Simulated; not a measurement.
# Screening in Te3As2 (Kalgoorlieite)

How strongly does Te3As2 (Kalgoorlieite) screen? Routes: perturbation theory and the RPA step of G0W0.

Main program and level: unnamed code; linear response on LDA, plane waves, PAW.

In doubt: the program warns that the response may not be converged on this k-mesh (step 2), which bears on dielectric and field responses.

**1. Set-up**

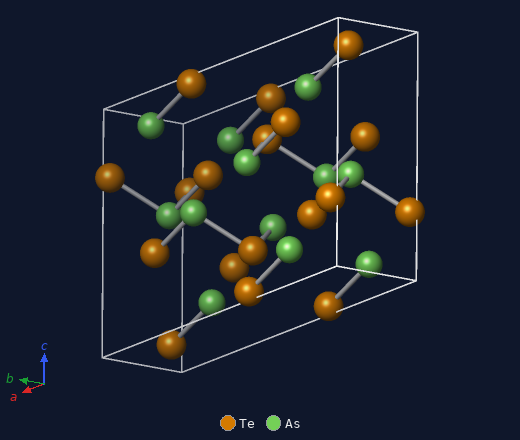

Start, viewed from a free direction; tellurium orange, arsenic green. This picture shows the conventional cell, with its axes. Some periodic images of atoms are drawn too.

Structure file:

```cif
data_structure
_symmetry_space_group_name_H-M 'P 1'
_symmetry_Int_Tables_number 1
_cell_length_a 7.4547
_cell_length_b 7.4547
_cell_length_c 9.8990
_cell_angle_alpha 94.917
_cell_angle_beta 94.917
_cell_angle_gamma 31.283
_cell_volume 284.53
loop_
_atom_site_label
_atom_site_type_symbol
_atom_site_fract_x
_atom_site_fract_y
_atom_site_fract_z
_atom_site_occupancy
Te1 Te 0.02890 0.02890 0.28680 1
Te2 Te 0.97110 0.97110 0.71320 1
Te3 Te 0.77770 0.77770 0.33900 1
Te4 Te 0.22230 0.22230 0.66100 1
Te5 Te 0.37440 0.37440 0.03550 1
Te6 Te 0.62560 0.62560 0.96450 1
As7 As 0.20260 0.20260 0.14080 1
As8 As 0.79740 0.79740 0.85920 1
As9 As 0.61330 0.61330 0.44060 1
As10 As 0.38670 0.38670 0.55940 1
```

The cell and positions come from the Crystallography Open Database and are kept as given unless a step says otherwise. Spin-orbit coupling is left out unless a step names it. The default PAW set here is soft_2. Its files were made with PBE.

**2. Response to a homogeneous field**

The response to a uniform field gives ε∞, a yardstick for the screening that GW builds on its mesh.

This step: dielectric response by perturbation theory, LDA, plane waves, PAW.

Input file input.yaml:

```yaml
crystal:
  lattice:
    - [7.17865, -2.00995, 0.0]
    - [7.17865, 2.00995, 0.0]
    - [-0.8811692412, 0.0, 9.859702925]
  atoms:
    - { symbol: Te, position: [0.0289, 0.0289, 0.2868] }
    - { symbol: Te, position: [0.9711, 0.9711, 0.7132] }
    - { symbol: Te, position: [0.7777, 0.7777, 0.339] }
    - { symbol: Te, position: [0.2223, 0.2223, 0.661] }
    - { symbol: Te, position: [0.3744, 0.3744, 0.0355] }
    - { symbol: Te, position: [0.6256, 0.6256, 0.9645] }
    - { symbol: As, position: [0.2026, 0.2026, 0.1408] }
    - { symbol: As, position: [0.7974, 0.7974, 0.8592] }
    - { symbol: As, position: [0.6133, 0.6133, 0.4406] }
    - { symbol: As, position: [0.3867, 0.3867, 0.5594] }
kpoints:
  mp_grid: { grid: [6, 6, 2] }
hamiltonian:
  xc: lda
scf:
  occupations: { method: fixed }
dielectric: {}
```

On the command line:

```bash
> dft run input.yaml --threads 3 --pin off --max-ram 92160MiB --backend cuda --events-out ev --progress --plain --runs-dir out --devices 1 --max-vram 13GiB
```

Numbers of over 12 decimals in the logs are rounded to 6 here.

The program printed:

```text
GPUs: using 1 of 1 available (devices: 1).
Engine: dft, x86_64-unknown-linux-gnu
Pseudopotentials: kind: paw
Pseudopotential: Te, paw, valence charge 16, recommended cutoff 420 eV (normal), Te.paw
Pseudopotential: As, paw, valence charge 15, recommended cutoff 420 eV (normal), As.paw
Functional definition: SPW92
  exchange = slater_x
  correlation = pw_c
device memory: the entry about to start is reckoned to put 5.5 GiB on a device that reports 23.8 GiB free (of which the cap on the GPU budget leaves the run 13.0 GiB)
GPU FFT provider: cuFFT
GPU libraries: cuBLAS 13.8.2, cuFFT 12.4.0, cuSOLVER 12.3.4
Crystal: 10 atoms, lattice volume = 284.526 Å³
Basis set: ecut = 420 eV, 5571 PW (Γ), exchange–correlation on 100×100×144 points (8 copies of the dense FFT grid, shifted against one another)
Bands: 94, of which v1, the nominal top of the filled ones, is band 78 counted from 1 (77 counted from 0)
Symmetry: 4 space group operations
k-points: 40 of 72 (irreducible under 1 space group operation, time reversal used)
Non-local potential: Te, projectors of the file, l = 0: 2, l = 1: 2, l = 2: 2, l = 3: 2
Non-local potential: As, projectors of the file, l = 0: 2, l = 1: 2, l = 2: 3, l = 3: 1
PAW form: soft (Blöchl's): semilocal exchange-correlation on the pseudo side does not see the compensation charge
PAW frozen core: Te, regenerated for the run's functional, and the local potential with it (the file was generated under x = pbe(κ = 0.804, μ = 0.219515), c = pbe(β = 0.066725))
PAW frozen core: As, regenerated for the run's functional, and the local potential with it (the file was generated under x = pbe(κ = 0.804, μ = 0.219515), c = pbe(β = 0.066725))
PAW one-centre angular grid: Te, 590 points (default); XC on 64 Gauss nodes
PAW one-centre angular grid: As, 590 points (default); XC on 64 Gauss nodes
Initial density: superposition of atomic densities (neutral atoms: chi_scale 0, normalization atom), corrected by the library's trained network
Initial wavefunctions: pseudopotential atomic-orbital guess
GPU buffer pool allocated for 180000 grid points (all kernels)
GPU transforms: local potential and band sums: pruned to the plane-wave sphere, on 50×50×72
Functional: x = slater, c = lda
SCF iter   1: F=—  HF=-60057.862905 eV  |F-HF|=—  |Δ(HF+E_count)|=         —  Δρ=4.55e-3  dr2=4.47e-2  ethr=1.77e-3  ⟨swp⟩=5.0  Hψ=11857  notcnv=0  defer=518
preconditioner: auto → Resta (q_TF=auto, 2.468 Å⁻¹)  ε∞=4.5  [insulator: Δε(μ)=0.432 eV  Ē_g=8.763 eV  n_scr=66 (ndim 8)  ℏωp=16.5 eV  f_vac=0.017  ε∞_Penn≈4.5]
SCF iter   2: F=—  HF=-60057.846249 eV  |F-HF|=—  |Δ(HF+E_count)|=   1.67e-2  Δρ=2.42e-3  dr2=9.20e-3  ethr=2.86e-5  ⟨swp⟩=2.1  Hψ=5394  notcnv=0  defer=560
SCF iter   3: F=—  HF=-60057.844044 eV  |F-HF|=—  |Δ(HF+E_count)|=   2.20e-3  Δρ=5.71e-4  dr2=2.16e-3  ethr=5.90e-6  ⟨swp⟩=3.0  Hψ=6566  notcnv=0  defer=560
SCF iter   4: F=—  HF=-60057.843969 eV  |F-HF|=—  |Δ(HF+E_count)|=   7.50e-5  Δρ=1.84e-4  dr2=2.46e-4  ethr=1.39e-6  ⟨swp⟩=2.0  Hψ=5359  notcnv=0  defer=560
SCF iter   5: F=—  HF=-60057.843194 eV  |F-HF|=—  |Δ(HF+E_count)|=   7.76e-4  Δρ=5.96e-5  dr2=1.97e-5  ethr=1.58e-7  ⟨swp⟩=2.0  Hψ=3976  notcnv=0  defer=468
SCF iter   6: F=—  HF=-60057.844113 eV  |F-HF|=—  |Δ(HF+E_count)|=   9.19e-4  Δρ=2.38e-5  dr2=2.60e-6  ethr=1.26e-8  ⟨swp⟩=2.0  Hψ=5286  notcnv=0  defer=448
SCF iter   7: F=—  HF=-60057.844113 eV  |F-HF|=—  |Δ(HF+E_count)|=   9.36e-8  Δρ=8.22e-6  dr2=3.92e-7  ethr=1.67e-9  ⟨swp⟩=2.0  Hψ=5286  notcnv=0  defer=448
SCF iter   8: F=—  HF=-60057.844113 eV  |F-HF|=—  |Δ(HF+E_count)|=   1.98e-8  Δρ=2.77e-6  dr2=3.93e-8  ethr=2.51e-10  ⟨swp⟩=2.0  Hψ=5285  notcnv=0  defer=448
SCF iter   9: F=—  HF=-60057.844113 eV  |F-HF|=—  |Δ(HF+E_count)|=   8.38e-9  Δρ=9.01e-7  dr2=3.39e-9  ethr=2.52e-11  ⟨swp⟩=2.0  Hψ=5286  notcnv=0  defer=448
SCF iter  10: F=—  HF=-60057.844113 eV  |F-HF|=—  |Δ(HF+E_count)|=  1.46e-11  Δρ=2.65e-7  dr2=3.71e-10  ethr=2.17e-12  ⟨swp⟩=2.0  Hψ=5079  notcnv=0  defer=448
SCF iter  11: F=-60057.844113 eV  HF=-60057.844113 eV  |F-HF|=5.82e-11  |Δ(HF+E_count)|=  1.38e-10  Δρ=1.30e-7  dr2=8.22e-11  ethr=1.00e-12  ⟨swp⟩=11.7  Hψ=17316  notcnv=0
SCF 1 converged in 11 iterations: F = -60057.844113 eV  dr2 = 8.22e-11
  greatest PAW one-centre occupation: 0.999 electrons in one spin orbital (limit 2), on the As atom at site 7 (counted from 0), in its partial waves of l = 2
the response reads at least the filled bands of the reference SCF and the lowest empty band at each k-point, and that SCF's band table does not vouch for those bands. The notice of the band table in this run's record says why
device memory: the entry about to start is reckoned to put 1.4 GiB on a device that reports 21.5 GiB free (of which the cap on the GPU budget leaves the run 12.7 GiB)
NSCF: frozen V_eff on 1 k-points
device memory: the entry about to start is reckoned to put 1.4 GiB on a device that reports 21.5 GiB free (of which the cap on the GPU budget leaves the run 12.7 GiB)
NSCF: frozen V_eff on 1 k-points
device memory: the entry about to start is reckoned to put 1.4 GiB on a device that reports 21.7 GiB free (of which the cap on the GPU budget leaves the run 12.7 GiB)
NSCF: frozen V_eff on 1 k-points
device memory: the entry about to start is reckoned to put 0.1 GiB (of the 0.4 GiB reckoned in all, the device holds 0.3 GiB already) on a device that reports 21.7 GiB free (of which the cap on the GPU budget leaves the run 12.7 GiB)
device memory: the entry about to start is reckoned to put 5.7 GiB (of the 6.0 GiB reckoned in all, the device holds 0.3 GiB already) on a device that reports 21.7 GiB free (of which the cap on the GPU budget leaves the run 12.7 GiB)
DFPT response loops at Γ: preconditioner auto → Resta (q_TF=auto, 2.468 Å⁻¹)  ε∞=12.1 (no band partly filled); β = 1.00, the filter's whole step (`scf.mixing.beta` (0.50) is not read by the response loops at its default; to damp them type it under 1.00, their step now; it binds the ground state too); Broyden in place of MSR1
── the response to a field inside a basis, on 12×12×6 k-points: an SCF that follows is theirs, and a resumed run solves both again ──
device memory: the entry about to start is reckoned to put 3.7 GiB on a device that reports 36.2 GiB free (of which the cap on the GPU budget leaves the run 12.6 GiB)
GPU FFT provider: cuFFT
GPU libraries: cuBLAS 13.8.2, cuFFT 12.4.0, cuSOLVER 12.3.4
Bands: 79, of which v1, the nominal top of the filled ones, is band 78 counted from 1 (77 counted from 0)
k-points: 234 of 864
Initial density: handed on by an earlier stage of this run
Initial wavefunctions: pseudopotential atomic-orbital guess (no wavefunctions were taken with the density)
GPU buffer pool allocated for 180000 grid points (all kernels)
GPU transforms: band sums: pruned to the plane-wave sphere, on 50×50×72
Eigensolver: Dense (234 Hₖ)
SCF iter   1: F=—  HF=-60057.684077 eV  |F-HF|=—  |Δ(HF+E_count)|=         —  Δρ=4.99e-4  dr2=1.46e-3  ethr=1.00e-1
preconditioner: auto → Resta (q_TF=auto, 2.468 Å⁻¹)  ε∞=7.3  [insulator: Δε(μ)=0.400 eV  Ē_g=6.547 eV  n_scr=66 (ndim 8)  ℏωp=16.5 eV  f_vac=0.015  ε∞_Penn≈7.3]
SCF iter   2: F=—  HF=-60057.683777 eV  |F-HF|=—  |Δ(HF+E_count)|=   3.00e-4  Δρ=2.50e-4  dr2=2.39e-4  ethr=9.39e-7
SCF iter   3: F=—  HF=-60057.683718 eV  |F-HF|=—  |Δ(HF+E_count)|=   5.93e-5  Δρ=7.82e-5  dr2=2.77e-5  ethr=1.53e-7
SCF iter   4: F=—  HF=-60057.683713 eV  |F-HF|=—  |Δ(HF+E_count)|=   4.66e-6  Δρ=2.30e-5  dr2=2.88e-6  ethr=1.78e-8
SCF iter   5: F=—  HF=-60057.683713 eV  |F-HF|=—  |Δ(HF+E_count)|=   3.36e-7  Δρ=7.39e-6  dr2=3.03e-7  ethr=1.85e-9
SCF iter   6: F=-60057.683713 eV  HF=-60057.683713 eV  |F-HF|=8.44e-9  |Δ(HF+E_count)|=   1.04e-7  Δρ=3.08e-6  dr2=3.17e-8  ethr=1.94e-10
SCF 1 converged in 6 iterations: F = -60057.683713 eV  dr2 = 3.17e-8
device memory: the entry about to start is reckoned to put 0.1 GiB (of the 2.8 GiB reckoned in all, the device holds 2.7 GiB already) on a device that reports 30.1 GiB free (of which the cap on the GPU budget leaves the run 10.1 GiB)
DFPT response loops at Γ: mixed as the last ones told, above
WARN: field response: inside a basis, on 12×12×6 points, no mesh in reach settles it: take ε∞, Z* and everything formed from them with what they may err, as stated (eps_inf_uncertainty, zstar_uncertainty_e), and compare with field_mesh: kpoints on a denser kpoints.mp_grid
SCF converged after 11 iterations
Free energy (F): -60057.844113 eV
Harris-Foulkes:  -60057.844113 eV  (|F-HF|=5.82e-11)
Internal energy: -60057.844113 eV  (E = F + TS)
E sigma→0 (E₀):  -60057.844113 eV
Fermi energy:    8.934575 eV
--- Per-component energies (eV) ---
  E_band       = -2562.402666
  E_kinetic    = 1499.242530
  E_local      = -15038.106769  (includes V_loc(G=0)·N_el)
  E_nonlocal   = -4491.460368
  E_hartree    = 8897.090638
  E_xc         = -1058.787102
  E_vxc        = -946.711987  (∫ρ·V_xc dr)
  E_paw        = -34069.620723  (= ΣΔE_a)
  E_vpaw       = -1379.545812  (= ΣTr[D̂ρ^β])
  E_aug_tail   = -0.001168  (compensation charges beyond the density's cutoff)
  E_ewald      = -15808.574038
  E_core_change = 12.372887  (= ΣΔE_core)
  E_smearing   = -0.000000  (= −TS)
  E_closure    = 0.000000  (closes the sum)
  Σ components = -60057.844113   (vs F -60057.844113, Δ=0.00e0)
--- Band table (eV; the first three rows and the last of 40) ---
  k-point 0: bands = [... 74 lower, 8.3222, 8.3575, 8.5278, 8.5340, 10.0150, 10.2712, 10.5641, 10.7729, ... 12 higher]
  k-point 1: bands = [... 74 lower, 8.4339, 8.6169, 8.7376, 8.7798, 9.6993, 9.7788, 10.1378, 10.2914, ... 12 higher]
  k-point 2: bands = [... 74 lower, 8.2154, 8.4199, 8.5979, 8.8843, 10.1379, 10.2459, 10.4262, 10.6483, ... 12 higher]
  k-point 39: bands = [... 74 lower, 8.3660, 8.6282, 8.7207, 8.8195, 9.3461, 9.4314, 9.8837, 10.4467, ... 12 higher]
--- Dielectric response (ions clamped): 3 representative field directions + reference, inside a basis on a mesh of 864 k-points (Σ response iterations 18) ---
  ε∞ (high-frequency dielectric tensor):
       27.885512     0.000000     3.642675
        0.000000    56.223769     0.000000
        3.642675     0.000000    45.899942
  Born effective charges Z* (e; rows j = field, columns β = displacement):
    site 0:
        -2.26868    0.00000    1.24571
         0.00000   -3.63147    0.00000
         1.92375    0.00000   -2.15399
    site 1:
        -2.26868    0.00000    1.24571
         0.00000   -3.63147    0.00000
         1.92375    0.00000   -2.15399
    site 2:
        -0.07076    0.00000   -0.97038
         0.00000   -6.08255    0.00000
        -2.07874    0.00000   -5.15286
    site 3:
        -0.07076    0.00000   -0.97038
         0.00000   -6.08255    0.00000
        -2.07874    0.00000   -5.15286
    site 4:
        -1.82509    0.00000    0.13146
         0.00000   -5.52276    0.00000
         0.49770    0.00000   -3.33706
    site 5:
        -1.82509    0.00000    0.13146
         0.00000   -5.52276    0.00000
         0.49770    0.00000   -3.33706
    site 6:
         3.26521    0.00000   -0.80307
         0.00000    9.49510    0.00000
        -2.20285    0.00000    6.69144
    site 7:
         3.26521    0.00000   -0.80307
         0.00000    9.49510    0.00000
        -2.20285    0.00000    6.69144
    site 8:
         0.89932    0.00000    0.39628
         0.00000    5.74168    0.00000
         1.86013    0.00000    3.95246
    site 9:
         0.89932    0.00000    0.39628
         0.00000    5.74168    0.00000
         1.86013    0.00000    3.95246
  Z* charge neutrality: 2.216e-1 e pre-enforcement
  solved inside a basis spanned on kpoints, on 12×12×6 k-points, which do not settle them: ε∞ is read to err by 2.5e1, Z* by 4.4e0 e (field_mesh: kpoints solves on kpoints); Z* is corrected for what the basis lacks
```

Run time: 4.4 min. Hardware: 1 × NVIDIA H100 80GB HBM3 (shared by 6 runs) with 3 threads of AMD EPYC 7R13 (Zen 3), shared host; peak memory 20 GiB.

Numbers from this step:

* stated error of ε∞: 25

One over ε∞ averages 0.03, well under the quarter of exact exchange in PBE0, which by this rule of thumb may open the gap too far.

High-frequency dielectric tensor:

```
27.89  0.00  3.64
 0.00 56.22  0.00
 3.64  0.00 45.90
```

Born effective charge (e), principal values of the symmetric part by kind of site:

```csv
atom,atoms with these values,low,middle,high,mean
Te1,2,-3.80,-3.63,-0.63,-2.68
Te3,2,-6.08,-5.58,0.35,-3.77
Te5,2,-5.52,-3.40,-1.76,-3.56
As7,2,2.70,7.26,9.50,6.48
As9,2,0.53,4.32,5.74,3.53
```

In full for Te3:

```
-0.07  0.00 -0.97
 0.00 -6.08  0.00
-2.08  0.00 -5.15
```

**3. RPA screening from the G0W0 run**

Now the one-shot GW correction: screening in the RPA, then the self-energy of the levels asked for.

This step: G0W0 on LDA, plane waves, PAW.

input.yaml: that of step 2 with these lines changed.

```diff
@@ -17,3 +17,3 @@
 kpoints:
-  mp_grid: { grid: [6, 6, 2] }
+  mp_grid: { grid: [4, 4, 2] }
 hamiltonian:
@@ -22,2 +22,7 @@
   occupations: { method: fixed }
-dielectric: {}
+gw:
+  n_empty_bands: 1070
+  ecut_chi: 140.0
+  qp_bands: [v3, c3]
+  qp_kpoints: band_edges
+  screening: { model: contour_deformation }
```

The program printed:

```text
GPUs: using 1 of 1 available (devices: 1).
[...]
GPU FFT provider: cuFFT
GPU libraries: cuBLAS 13.8.2, cuFFT 12.4.0, cuSOLVER 12.3.4
Crystal: 10 atoms, lattice volume = 284.526 Å³
Basis set: ecut = 420 eV, 5571 PW (Γ)
Bands: 94, of which v1, the nominal top of the filled ones, is band 78 counted from 1 (77 counted from 0)
[... 1 set-up line as in the run before ...]
[...]
k-points: 14 of 32
[...]
1    77      8.7356   -15.1693     0.6216   -14.3969  0.7364     8.5841     8.5847  root
[...]
13    78      8.8128   -14.7651     0.0984   -14.6093  0.7403     8.7553     8.7554  root
    13    79      9.3450   -10.7700    -3.2070   -14.1233  0.7446     9.4919     9.4914  root
    13    80      9.4316   -10.3776    -3.2887   -13.8175  0.7463     9.5834     9.5828  root
    13    81      9.8836   -10.6999    -3.1822   -13.9784  0.7375     9.9801     9.9799  root
[key lines of the parts left out:]
SCF converged after 8 iterations
Free energy (F): -60057.857553 eV
Fermi energy:    8.863055 eV
```

Elapsed: 5 min, on 1 × NVIDIA H100 80GB HBM3 (shared by 6 runs) with 3 threads; peak memory 5.5 GiB; 8.4 min of CPU time.

Numbers from this step:

```yaml
bands_summed: 1148
rpa_eps_infinity_on_this_mesh_eigenvalues: 28.47, 63.86, 75.35
plane_waves_in_the_screening_matrix: 1059
g0w0_gap_on_the_mesh: 0.6687 eV
k_of_the_valence_top: 0.25, 0.25, -0.5
k_of_the_conduction_bottom: -0.5, -0.5, -0.5
starting_gap_on_the_mesh: 0.4820 eV
least_direct_g0w0_gap_on_the_computed_points: 0.7359 eV
```

The gap on the mesh goes from 0.48 eV to 0.67 eV, a correction of +0.19 eV. Between the two edge states, bare exchange in place of the xc potential would open the gap by 3.43 eV, and correlation takes back 3.24 eV.

Mean over the mesh in bins of 0.25 1/Å. Static inverse dielectric function, diagonal against length of q+G:

```csv
length of q+G (Å⁻¹),"static inverse dielectric function, diagonal"
0.30,0.0644
0.51,0.119
0.77,0.192
1.01,0.277
1.28,0.368
1.52,0.454
1.76,0.527
2.01,0.598
2.26,0.658
2.50,0.707
2.75,0.751
3.00,0.787
3.25,0.821
3.51,0.852
3.75,0.88
4.00,0.904
4.25,0.922
4.50,0.937
4.75,0.949
5.00,0.958
5.25,0.966
5.50,0.973
5.75,0.979
5.97,0.982
```

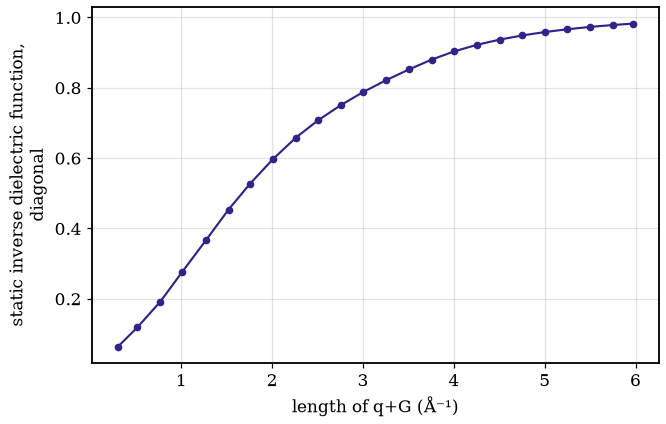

Static inverse dielectric function, diagonal, plotted against length of q+G.

**4. The values together**

Times are wall times on 1 × NVIDIA H100 80GB HBM3 (shared by 6 runs) with 3 threads of AMD EPYC 7R13 (Zen 3), shared host, good to a factor of about two.

```csv
method,mesh,"ε∞, low",middle,high,mean,time
perturbation theory (local fields and xc kernel),6×6×2 (response on 864 points),27.18,46.61,56.22,43.34,4.4 min
"RPA with local fields, on the GW mesh",4×4×2,28.47,63.86,75.35,55.89,5 min
```

**5. What came out**

```
perturbation theory (local fields and xc kernel) : 27.18, 46.61, 56.22
RPA with local fields, on the GW mesh            : 28.47, 63.86, 75.35
```

Mean Born effective charge: Te1 -2.68, Te3 -3.77, Te5 -3.56, As7 6.48, As9 3.53 e. The RPA values on the 4×4×2 mesh average 1.29 times those of perturbation theory (means 55.89 and 43.34, which can hide unlike anisotropies). Without the xc kernel RPA should lie a little lower; it lies higher here. Perturbation theory sums its response on a denser mesh of its own, so the coarser sum of the GW run is the likely cause. Ions are clamped, so the lattice part of the static constant is not in these numbers.

[Paths, hosts, dates, memory and timing lines, banners, echoed tables and standing remarks are left out of the program output.]

[Logs are printed without paths, hosts, clocks, repeated set-up lines and the standing remarks that a program may print on its own settings, such as how far it seeks lower states.]

[Runs of the session that timed out or met a known fault of the program may be left out.]

[Cells called generated may have been cut or substituted from an entry of the Crystallography Open Database or the Materials Project.]

[Hosts, paths, dates, database ids (printed as entryN), source tags and the programs' standing remarks are cut or masked in the printed files.]
